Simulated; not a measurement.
## AlAs (F-43m): stress along the axis against strain, fitted and tested on a withheld row

System: AlAs (F-43m), 1 Al and 1 As in the cell. From the study “AlAs (F-43m): modes against uniaxial strain along [110]”.

Method: DFT PBE, scalar-relativistic, plane waves, PAW; PAW set soft_1. Settings shared by all rows: cutoff 420 eV. Only the zone centre was solved, so an instability at another wavevector cannot show here.

Stress is positive in compression; energies are extrapolated to zero smearing, and E0 is that at rest; the edges not held and the atoms are relaxed in each cell.

Computed values, one withheld:

| strain (%) | stress along the axis (GPa) |
| --- | --- |
| -4 | 4.563 |
| -3 | 3.349 |
| -2 | 2.186 |
| -1 | 1.072 |
| 0 | ? |
| 1 | -1.020 |
| 2 | -1.997 |
| 3 | -2.930 |
| 4 | -3.820 |

Choose a law, fit it, and give the withheld stress along the axis (strain = 0 %).

**Law.** Hooke's law makes the stress proportional to the strain at first, and higher-order elasticity bends the line, so a cubic is fitted; stress is positive in compression. In symbols, σ = c0 + c1 x + c2 x² + c3 x³, x in %, with stress along the axis in GPa.

**Fit.** Least squares on 8 rows gives c0 = 0.0025698, c1 = -1.04511, c2 = 0.023041 and c3 = -1.7003e-4.

| strain (%) | computed | fit | computed − fit |
| --- | --- | --- | --- |
| -4 | 4.563 | 4.5625 | 0.0005 |
| -3 | 3.349 | 3.3499 | -0.0009 |
| -2 | 2.186 | 2.1863 | -0.0003 |
| -1 | 1.072 | 1.0709 | 0.0011 |
| 1 | -1.020 | -1.0197 | -0.0003 |
| 2 | -1.997 | -1.9968 | -0.0002 |
| 3 | -2.930 | -2.9300 | 0.0000 |
| 4 | -3.820 | -3.8201 | 0.0001 |

The slope at zero strain gives a Young’s modulus of −100 c1 = 105 GPa along [110].

**Prediction.** At strain = 0 % the law predicts 0.0026 GPa. The computed value is 0.006 GPa, 0.0034 above the prediction. The row lies between fitted rows, so this is an interpolation. The miss is 6.2 times the rms residual of the fit, 0.0005.

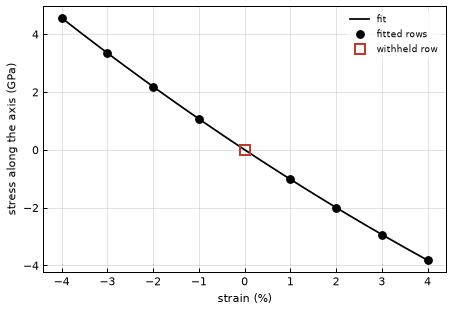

The rows, the fitted law and the withheld row.

Measured cost of this study's runs, whether or not they are used above (PBE, AlAs, 2 atoms, cutoff 420 eV), all on 4 threads of Arm Neoverse V2, shared host:

| run | k-mesh | runs | wall time |
| --- | --- | --- | --- |
| cell relaxation | 8×8×8 | 1 | 2.2 s |
| cell relaxation | 12×12×12 | 9 | 2.5 to 16 s each |
| DFPT phonons | 12×12×12 | 9 | 30 to 33 s each |

[Hosts, paths, dates, database ids (printed as entryN), source tags and the programs' standing remarks are cut or masked in the printed files.]
